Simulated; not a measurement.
Run report: Bk⁺, atomic calculation

Bk⁺ (Z = 97, 96 electrons) in the configuration [Rn] 5f9 7s1. Computed at this level: non-relativistic Kohn-Sham, PBE, spin-unpolarised, spherical densities, point nucleus (the in-house radial solver).

### The input
```
Z 97
configuration [Rn] 5f9 7s1
relativity non-relativistic
functional pbe,pbe
spin unpolarised
nucleus point
```

Energies in input and log are in hartree, lengths in bohr.

### Output
```
1s      1   2.0000       -4120.95351251
2s      1   2.0000        -722.52950138
2p      1   6.0000        -700.33955750
3s      1   2.0000        -185.27496283
3p      1   6.0000        -174.29236320
3d      1  10.0000        -153.77307485
4s      1   2.0000         -48.05031274
4p      1   6.0000         -42.88247321
4d      1  10.0000         -33.22061131
4f      1  14.0000         -19.75399933
5s      1   2.0000         -10.56137266
5p      1   6.0000          -8.49244245
5d      1  10.0000          -4.83998679
5f      1   9.0000          -0.62466834
6s      1   2.0000          -1.58037573
6p      1   6.0000          -1.02301893
7s      1   1.0000          -0.28344502
Etot -29104.372852034834
Ekin 29098.807828945748
Encl -69040.24196943513
Eh 11312.004891516255
Exc -474.94360306170904
err 2.441255465734197e-09
it 14
```

### Orbitals

| orbital | occupation | energy (eV) | ⟨r⟩ (bohr) | outer maximum (bohr) |
| --- | --- | --- | --- | --- |
| 1s | 2 | −112136.9 | 0.01558 | 0.0103 |
| 2s | 2 | −19661.0 | 0.06509 | 0.0559 |
| 2p | 6 | −19057.2 | 0.05485 | 0.0432 |
| 3s | 2 | −5041.6 | 0.1614 | 0.151 |
| 3p | 6 | −4742.7 | 0.1528 | 0.141 |
| 3d | 10 | −4184.4 | 0.1321 | 0.110 |
| 4s | 2 | −1307.5 | 0.3411 | 0.326 |
| 4p | 6 | −1166.9 | 0.3396 | 0.322 |
| 4d | 10 | −903.979 | 0.3337 | 0.309 |
| 4f | 14 | −537.534 | 0.3166 | 0.259 |
| 5s | 2 | −287.390 | 0.6942 | 0.661 |
| 5p | 6 | −231.091 | 0.7204 | 0.679 |
| 5d | 10 | −131.703 | 0.7914 | 0.721 |
| 6s | 2 | −43.004 | 1.583 | 1.43 |
| 6p | 6 | −27.838 | 1.792 | 1.57 |
| 5f | 9 | −16.998 | 1.120 | 0.857 |
| 7s | 1 | −7.713 | 4.266 | 3.77 |

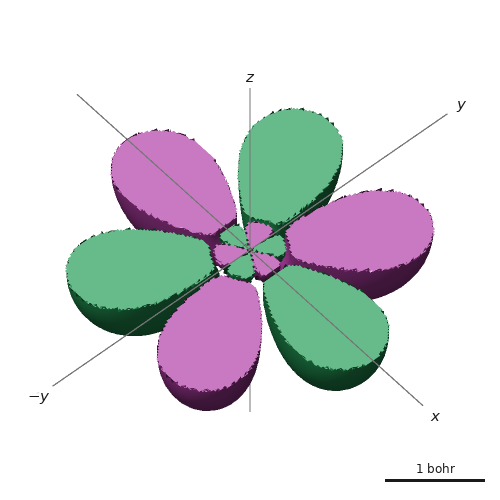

Fig. 1: One occupied orbital is shown. The surface of constant |ψ| that holds about 85 % of the electron is drawn, green where ψ is positive and pink where it is negative, with the half in front of the xy plane cut away and the cut face painted. The radial function comes from the spherical calculation and is multiplied by a real spherical harmonic; the overall sign is chosen so that the largest lobe of P(r) is positive. It is 5f(x(x²−3y²)). It has three nodal planes that hold the z axis and 1 radial node, at r = 0.385 bohr. The outermost maximum of P² lies at 0.857 bohr, ⟨r⟩ = 1.12 bohr, 90 % of the charge lies within 1.78 bohr, and the eigenvalue is −17.0 eV, with 9 electrons in the shell.

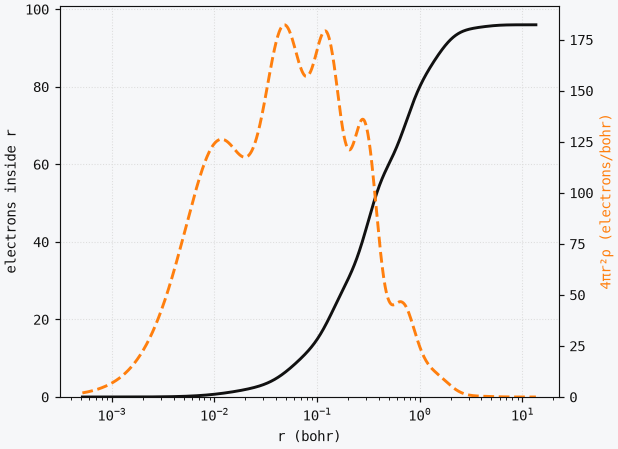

Fig. 2: The number of electrons inside radius r (solid) and the radial density 4πr²ρ (dashed). The count levels off at 96 electrons. Half of them lie within 0.337 bohr, 90 % within 1.37 bohr and 99 % within 3.25 bohr. The radial density has minima at 0.0197, 0.0785, 0.207 and 0.549 bohr, where the count stands at 1.9, 11.4, 31.1 and 62.3; these part the shells that the density resolves.

### Results in brief

```tsv
quantity	value
outcome	converged
total energy	−29104.3729 hartree
kinetic energy	29098.8078 hartree
electron–nucleus energy	−69040.2420 hartree
Hartree energy	11312.0049 hartree
exchange–correlation energy	−474.943603 hartree
radius at density 0.001 e/bohr³	4.65 bohr
SCF iterations	14
hardware	1 CPU thread, shared host
```

### Remarks

Relativity is left out, which matters for an atom this heavy.

Cost: the run behind this took 0.11 s on one thread (processor not recorded).
